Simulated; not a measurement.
**TiAl: a line through an energy map**

Aim: follow the energy of TiAl (P-6m2, No. 187; 2 atoms in the cell) along one coordinate, lattice constant a (and b), with the other held at lattice constant c = 4.250 Å.

Computed with an electronic-structure code (DFT PBEsol, scalar-relativistic, plane waves, PAW, unless a step's input says otherwise).

12 further runs of the same task are left out: 12 set aside as unsound or not needed.

## 1. Starting point

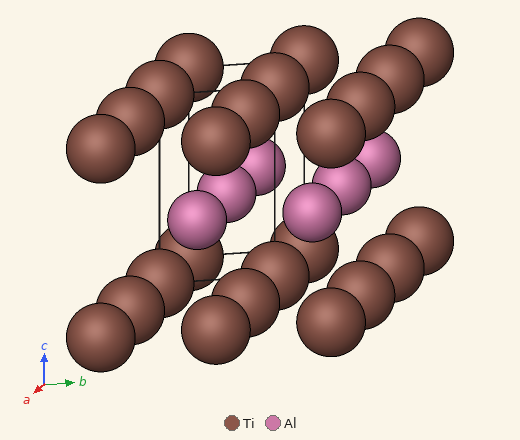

Start, viewed slightly off an axis; titanium brown, aluminium pink. 3×2×1 cells are drawn. Atoms on the faces are drawn again on the opposite ones.

Structure file:

```
CELL_PARAMETERS angstrom
2.84755 0.00000 0.00000
-1.42377 2.46605 0.00000
0.00000 0.00000 4.61919
ATOMIC_POSITIONS crystal
Ti 0.00000 0.00000 0.00000
Al 0.33333 0.66667 0.50000
```

It goes back to an entry of the Materials Project, which need not be the stable form.

It is the result of an earlier relaxation at this level (volume 16.22 Å³/atom; gap on the mesh: none (metal)).

## 2. The scan

The energy is mapped over the lattice constants a and c of the conventional cell.

- lattice constant a (and b): 7 values from 2.705 to 2.990 Å
- lattice constant c: 7 values from 4.065 to 5.173 Å

Nothing else is relaxed (symmetry fixes all fractional coordinates). Energies count from the relaxed crystal. Points are written as (first, second).

## 3. Grid point (2.705 Å, 4.250 Å)

File input.yaml:

```yaml
crystal:
  lattice:
    - [2.7052, 0.0, 0.0]
    - [-1.3526, 2.3427719223, 0.0]
    - [0.0, 0.0, 4.2497]
  atoms:
    - { symbol: Ti, position: [0.0, 0.0, 0.0] }
    - { symbol: Al, position: [0.3333333333, 0.6666666667, 0.5] }
basis:
  ecutwfc: 520.0
kpoints:
  mp_grid: { grid: [18, 18, 10] }
hamiltonian:
  xc: pbesol
  pseudopotentials: { kind: paw, paw: { folder: soft_1 } }
scf:
  occupations: { method: gaussian, width: 0.15 }
output:
  forces: true
  stress: true
  eigenvalues: true
```

Launch:

```console
> dft run input.yaml --threads 1 --pin off --max-ram 2048MiB --backend cpu --events-out ev --progress --plain --runs-dir out
```

What it wrote (excerpt; [...] marks lines left out):

```text
Warning: <dir> the record states the generating functional pbe (its physics header spells it `PBE`), which answers neither for hamiltonian.xc's functional nor for the pbesol family's — results may be inconsistent (PPs are generated against a specific XC)
[...]
Warning: RAYON_NUM_THREADS=1 ignored (pool sized by the plan → 1); use --threads N
[...]
Pseudopotentials: kind: paw
Pseudopotential: Ti, paw, valence charge 12, recommended cutoff 420 eV (normal), <dir>
Pseudopotential: Al, paw, valence charge 3, recommended cutoff 420 eV (normal), <dir>
Functional definition: PBEsol
[...]
Crystal: 2 atoms, lattice volume = 26.933 Å³
Basis set: ecut = 520 eV, 711 PW (Γ), exchange–correlation on 48×48×64 points (8 copies of the dense FFT grid, shifted against one another)
Bands: 12, of which v1, the nominal top of the filled ones, is band 8 counted from 1 (7 counted from 0)
Symmetry: 12 space group operations
Space group: P-6m2 (ITA 187), of the structure as read, at distance tolerance 3.0e-5 Å
k-points: 222 of 3240 (time reversal used)
[...]
SCF iter   1: F=—  HF=-2998.837287 eV  |F-HF|=—  |Δ(HF+E_count)|=         —  Δρ=4.60e-2  dr2=7.63e-1  ethr=3.10e-3  ⟨swp⟩=5.0  Hψ=13563  notcnv=0
[...]
SCF iter   7: F=-2998.494640 eV  HF=-2998.494640 eV  |F-HF|=6.38e-10  |Δ(HF+E_count)|=   1.37e-7  Δρ=2.73e-6  dr2=1.13e-9  ethr=6.67e-10  ⟨swp⟩=5.6  Hψ=11462  notcnv=0
[...]
SCF converged after 7 iterations
Free energy (F): -2998.494640 eV
[...]
E sigma→0 (E₀):  -2998.481002 eV
Entropy (-TS):   -0.027277 eV (-13.639 meV/atom)
Fermi energy:    13.250412 eV
[...]
--- Forces (eV/Å), atoms counted from 1 ---
  atom   1  Ti    -0.00000000     0.00000000     0.00000000
  atom   2  Al     0.00000000     0.00000000     0.00000000
[...]
--- Stress (GPa, compression-positive) ---
       26.158656       0.000000      -0.000000
        0.000000      26.158656      -0.000000
       -0.000000      -0.000000      39.321860
  P = ⅓ Tr σ = 30.5464 GPa (305.464 kbar)
--- Band table (eV; the first three rows and the last of 222) ---
  k-point 0: bands = ["-42.5219", "-19.0319", "-18.3423", "-18.3423", "3.3811", "10.8258", "11.7847", "14.7476", "14.7476", "16.6476", "16.6476", "18.8547"]
[...]
```

It took 16 s on 1 thread of Arm Neoverse N1, shared host; peak memory 0.4 GiB.

That is 237 meV/atom from the zero.

## 4. The run at (2.753 Å, 4.250 Å)

Edit input.yaml of step 3 so:

```diff
@@ -2,4 +2,4 @@
   lattice:
-    - [2.7052, 0.0, 0.0]
-    - [-1.3526, 2.3427719223, 0.0]
+    - [2.7526, 0.0, 0.0]
+    - [-1.3763, 2.3838215265, 0.0]
     - [0.0, 0.0, 4.2497]
```

Launch:

```console
> dft run input.yaml --threads 1 --pin off --max-ram 2048MiB --backend cpu --events-out ev --progress --plain --runs-dir out
```

What it wrote (excerpt; [...] marks lines left out):

```text
[...]
SCF converged after 7 iterations
Free energy (F): -2998.629462 eV
[...]
E sigma→0 (E₀):  -2998.615384 eV
Entropy (-TS):   -0.028156 eV (-14.078 meV/atom)
Fermi energy:    12.700617 eV
[...]
--- Forces (eV/Å), atoms counted from 1 ---
  atom   1  Ti    -0.00000000     0.00000000     0.00000000
  atom   2  Al     0.00000000     0.00000000    -0.00000000
[...]
--- Stress (GPa, compression-positive) ---
       19.384310       0.000000      -0.000000
        0.000000      19.384310      -0.000000
       -0.000000      -0.000000      33.440098
  P = ⅓ Tr σ = 24.0696 GPa (240.696 kbar)
--- Band table (eV; the first three rows and the last of 222) ---
  k-point 0: bands = ["-43.1444", "-19.6456", "-19.0384", "-19.0384", "3.0590", "10.3810", "11.4026", "14.1474", "14.1474", "15.9119", "15.9119", "18.3437"]
[...]
```

Wall time 17 s (1 thread of Arm Neoverse N1, shared host); peak memory 0.4 GiB.

Energy on the map's scale: 170 meV/atom.

## 5. Point (2.800 Å, 4.250 Å)

Edit input.yaml of step 4 so:

```diff
@@ -2,4 +2,4 @@
   lattice:
-    - [2.7526, 0.0, 0.0]
-    - [-1.3763, 2.3838215265, 0.0]
+    - [2.8001, 0.0, 0.0]
+    - [-1.40005, 2.4249577331, 0.0]
     - [0.0, 0.0, 4.2497]
```

Launch:

```console
> dft run input.yaml --threads 1 --pin off --max-ram 2048MiB --backend cpu --events-out ev --progress --plain --runs-dir out
```

What it wrote (excerpt; [...] marks lines left out):

```text
[...]
SCF converged after 7 iterations
Free energy (F): -2998.728416 eV
[...]
E sigma→0 (E₀):  -2998.713934 eV
Entropy (-TS):   -0.028965 eV (-14.482 meV/atom)
Fermi energy:    12.183844 eV
[...]
--- Forces (eV/Å), atoms counted from 1 ---
  atom   1  Ti     0.00000000    -0.00000000     0.00000000
  atom   2  Al     0.00000000    -0.00000000    -0.00000000
[...]
--- Stress (GPa, compression-positive) ---
       13.428061       0.000000       0.000000
       -0.000000      13.428061      -0.000000
        0.000000      -0.000000      27.980911
  P = ⅓ Tr σ = 18.2790 GPa (182.790 kbar)
--- Band table (eV; the first three rows and the last of 222) ---
  k-point 0: bands = ["-43.7447", "-20.2378", "-19.6998", "-19.6998", "2.7513", "9.9659", "11.0404", "13.5731", "13.5731", "15.2123", "15.2123", "17.8428"]
[...]
```

Wall time 17 s (1 thread of Arm Neoverse N1, shared host); peak memory 0.4 GiB.

That is 120 meV/atom from the zero.

## 6. The run at (2.848 Å, 4.250 Å)

Edit input.yaml of step 5 so:

```diff
@@ -2,4 +2,4 @@
   lattice:
-    - [2.8001, 0.0, 0.0]
-    - [-1.40005, 2.4249577331, 0.0]
+    - [2.8475477334, 0.0, 0.0]
+    - [-1.4237738667, 2.4660486756, 0.0]
     - [0.0, 0.0, 4.2497]
```

Launch:

```console
> dft run input.yaml --threads 1 --pin off --max-ram 2048MiB --backend cpu --events-out ev --progress --plain --runs-dir out
```

What it wrote (excerpt; [...] marks lines left out):

```text
[...]
SCF converged after 7 iterations
Free energy (F): -2998.794589 eV
[...]
E sigma→0 (E₀):  -2998.779774 eV
Entropy (-TS):   -0.029630 eV (-14.815 meV/atom)
Fermi energy:    11.697935 eV
[...]
--- Forces (eV/Å), atoms counted from 1 ---
  atom   1  Ti     0.00000000     0.00000000     0.00000000
  atom   2  Al     0.00000000     0.00000000     0.00000000
[...]
--- Stress (GPa, compression-positive) ---
        8.195981      -0.000000       0.000000
        0.000000       8.195981       0.000000
        0.000000       0.000000      23.013857
  P = ⅓ Tr σ = 13.1353 GPa (131.353 kbar)
--- Band table (eV; the first three rows and the last of 222) ---
  k-point 0: bands = ["-44.3205", "-20.8058", "-20.3261", "-20.3261", "2.4584", "9.5784", "10.6981", "13.0253", "13.0253", "14.5495", "14.5495", "17.3552"]
[...]
```

It took 17 s on 1 thread of Arm Neoverse N1, shared host; peak memory 0.41 GiB.

On the map this point reads 87 meV/atom.

## 7. Changed: ecutrho_ratio 8, mixing.algorithm anderson, mixing.beta 0.05, ecutwfc left out

Edit input.yaml of step 6 so:

```diff
@@ -9,3 +9,3 @@
 basis:
-  ecutwfc: 520.0
+  ecutrho_ratio: 8
 kpoints:
@@ -17,5 +17,6 @@
   occupations: { method: gaussian, width: 0.15 }
+  mixing: { algorithm: anderson, beta: 0.05 }
 output:
   forces: true
+  eigenvalues: true
   stress: true
-  eigenvalues: true
```

Launch:

```console
> dft run input.yaml --threads 1 --pin off --max-ram 2048MiB --backend cpu --events-out ev --progress --plain --runs-dir out
```

What it wrote (excerpt; [...] marks lines left out):

```text
Warning: <dir> the record states the generating functional pbe (its physics header spells it `PBE`), which answers neither for hamiltonian.xc's functional nor for the pbesol family's — results may be inconsistent (PPs are generated against a specific XC)
[...]
Warning: RAYON_NUM_THREADS=1 ignored (pool sized by the plan → 1); use --threads N
[...]
Pseudopotentials: kind: paw
Pseudopotential: Ti, paw, valence charge 12, recommended cutoff 420 eV (normal), <dir>
Pseudopotential: Al, paw, valence charge 3, recommended cutoff 420 eV (normal), <dir>
Functional definition: PBEsol
[...]
Crystal: 2 atoms, lattice volume = 29.842 Å³
Basis set: ecut = 420 eV, 579 PW (Γ), exchange–correlation on 54×54×90 points (8 copies of the dense FFT grid, shifted against one another)
Bands: 12, of which v1, the nominal top of the filled ones, is band 8 counted from 1 (7 counted from 0)
Symmetry: 12 space group operations
Space group: P-6m2 (ITA 187), of the structure as read, at distance tolerance 3.1e-5 Å
k-points: 222 of 3240 (time reversal used)
[...]
SCF iter  12: F=-2998.792881 eV  HF=-2998.792881 eV  |F-HF|=4.37e-8  |Δ(HF+E_count)|=   1.78e-8  Δρ=1.73e-5  dr2=7.67e-8  ethr=6.67e-10  ⟨swp⟩=4.1  Hψ=7788  notcnv=0
[...]
SCF converged after 12 iterations
Stability not checked: this state was not tested for a lower state beside it, because the mixer in use, unlike msr1, does not test its closes by its own steps (another_mixer; see scf.mixing.algorithm and scf.lower_state_search)
Free energy (F): -2998.792881 eV
[...]
E sigma→0 (E₀):  -2998.778063 eV
Entropy (-TS):   -0.029635 eV (-14.817 meV/atom)
Fermi energy:    11.698337 eV
[...]
--- Forces (eV/Å), atoms counted from 1 ---
  atom   1  Ti     0.00000000     0.00000000     0.00000000
  atom   2  Al     0.00000000     0.00000000     0.00000000
[...]
--- Stress (GPa, compression-positive) ---
        8.200126       0.000000       0.000000
        0.000000       8.200126       0.000000
        0.000000       0.000000      23.026121
  P = ⅓ Tr σ = 13.1421 GPa (131.421 kbar)
--- Band table (eV; the first three rows and the last of 222) ---
  k-point 0: bands = ["-44.3199", "-20.8055", "-20.3257", "-20.3257", "2.4586", "9.5787", "10.6989", "13.0255", "13.0255", "14.5498", "14.5498", "17.3554"]
[...]
```

It took 18 s on 1 thread of Arm Neoverse N1, shared host; peak memory 0.39 GiB.

```tsv
run	ending	energy change	pressure (GPa)	gap (eV)	force (eV/Å)	cycles	time
step 6	converged	0	13.1	0.00	0.00	7	17 s
variant	converged	+0.9 meV/atom	13.1	0.00	0.00	12	18 s
```

Changing the numerical grids, mixing and cutoff moves the energy by +0.9 meV/atom.

(Continued in part 2 of 2.)
